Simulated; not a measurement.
## Run report: Si₂NH₄Br, single-point calculation

Si₂NH₄Br, SMILES Br[SiH]1N[SiH2]1, computed with RKS r2SCANh/6-31G.

The geometry comes from this level: PBE0-D4/def2-TZVP. Figures and captions count atoms from 1; the log counts them from 0 in places.

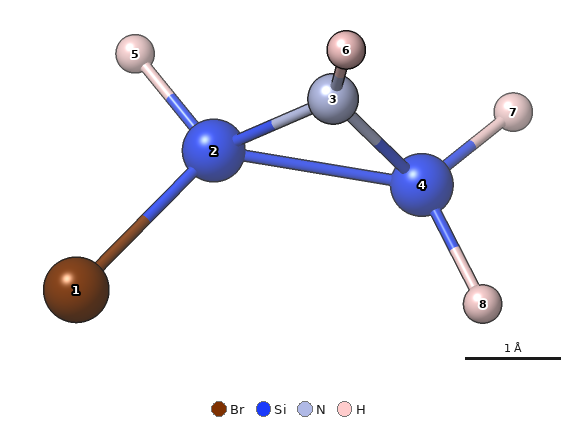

Fig. 1: The input geometry (ball-and-stick view, seen at a tilt; atoms are numbered from 1 in the order of the input).

## Key numbers

```tsv
quantity	value
outcome	converged
total energy	−87340.7022 eV
SCF solution under orbital rotations	stable
largest force (length of the vector)	2.457 eV/Å
dipole moment	2.46 D
hardware	4 threads of Intel Xeon, 15 GiB of memory available, shared host
wall time	1.6 s (CPU time 5 s)
peak memory	0.19 GiB
```

## Input file
```yaml
crystal:
  periodic: [false, false, false]
  atoms:
    - {symbol: Br, position_ang: [-1.200927, 2.324232, -1.321318]}
    - {symbol: Si, position_ang: [0.323249, 0.864279, -0.617308]}
    - {symbol: N, position_ang: [0.101429, 0.182180, 0.936656]}
    - {symbol: Si, position_ang: [-0.146730, -1.233239, -0.046567]}
    - {symbol: H, position_ang: [1.631681, 1.484776, -0.923862]}
    - {symbol: H, position_ang: [0.067946, 0.451198, 1.905835]}
    - {symbol: H, position_ang: [0.837168, -2.336977, 0.106116]}
    - {symbol: H, position_ang: [-1.521613, -1.793549, -0.095452]}
basis:
  gaussian: {orbitals: 6-31G}
hamiltonian: {xc: {name: r2SCANh}}
output: {forces: true}
```

Command:
```bash
dft run in.yaml --threads 4 --pin off --events-out ev --progress --plain --max-ram 10444MiB
```

## Output
```
Functional definition: r2SCANh
  name "r2SCANh"
  cite "Bursch, Neugebauer, Ehlert & Grimme, J. Chem. Phys. 156, 134105 (2022) doi:10.1063/5.0086040"
  cite "Furness, Kaplan, Ning, Perdew & Sun, J. Phys. Chem. Lett. 11, 8208 (2020) doi:10.1021/acs.jpclett.0c02405"
  cite "Furness, Kaplan, Ning, Perdew & Sun, J. Phys. Chem. Lett. 11, 9248 (2020) doi:10.1021/acs.jpclett.0c03077"
  parent r2scan
  parameter a = 0.1
  parameter k0 = 0.174
  parameter k1 = 0.065
  parameter a1 = 4.9479
  exchange = (1 - a)*r2scan_x(k0 = k0, k1 = k1, a1 = a1) + a*exact_x
  correlation = r2scan_c
800 factors; integrals over basis functions are off by at most 4.5e-4 eV
mean field evaluation 1: about -87334.0598 eV, gradient 5.6e1 eV
mean field evaluation 2: about -87304.7656 eV, gradient 1.1e2 eV
mean field evaluation 4: about -87340.5568 eV, gradient 6.9e0 eV
mean field evaluation 8: about -87340.7022 eV, gradient 7.0e-2 eV
mean field -87340.70221245 eV, -3209.7116046534 hartree, gradient 7.0e-5 eV, S^2 0.000000; 0 other end points of the search recorded, 0 dependent functions left out
the calculation of the forces begins
reference -87340.70222219 eV, -3209.7116050112 hartree; 37, 37 occupied and 35, 35 virtual orbitals, 800 factors
Total energy: -87340.70222219 eV, -3209.7116050112 hartree
Atom 0 at    -1.200927     2.324232    -1.321318 Å, force    -1.057322     0.947500    -0.510890 eV/Å
Atom 1 at     0.323249     0.864279    -0.617308 Å, force     1.228567     0.615727    -1.038004 eV/Å
Atom 2 at     0.101429     0.182180     0.936656 Å, force    -0.029900     0.655590     2.367345 eV/Å
Atom 3 at    -0.146730    -1.233239    -0.046567 Å, force    -0.396433    -2.027348    -0.468211 eV/Å
Atom 4 at     1.631681     1.484776    -0.923862 Å, force     0.265619     0.073568    -0.097172 eV/Å
Atom 5 at     0.067946     0.451198     1.905835 Å, force     0.044959    -0.026516    -0.136765 eV/Å
Atom 6 at     0.837168    -2.336977     0.106116 Å, force     0.215317    -0.178610    -0.033005 eV/Å
Atom 7 at    -1.521613    -1.793549    -0.095452 Å, force    -0.270807    -0.059912    -0.083298 eV/Å
Dipole moment:     0.260218    -0.346362     0.274046 e Å
```

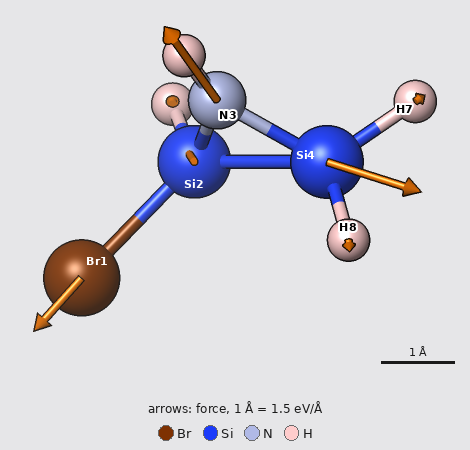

Fig. 2: Forces on the atoms as orange arrows (ball-and-stick view, seen at a tilt; atoms are numbered from 1 in the order of the input); the smallest are left out. The largest act on N3 (2.46 eV/Å); Si4 (2.12 eV/Å); Si2 (1.72 eV/Å); Br1 (1.51 eV/Å). The geometry is not a stationary point of this energy.

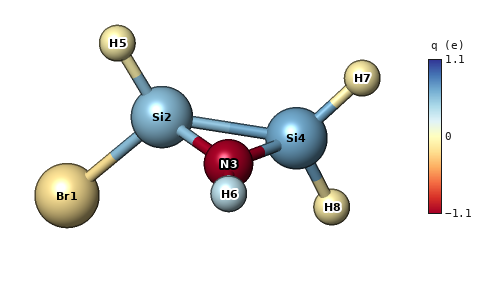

Fig. 3: Mulliken charges, as the colour of each atom (ball-and-stick view, seen at a tilt; atoms are numbered from 1 in the order of the input; Mulliken charges depend strongly on the basis). By element: Br −0.19, Si +0.56 to +0.66, N −1.08 and H −0.11 to +0.36 e.
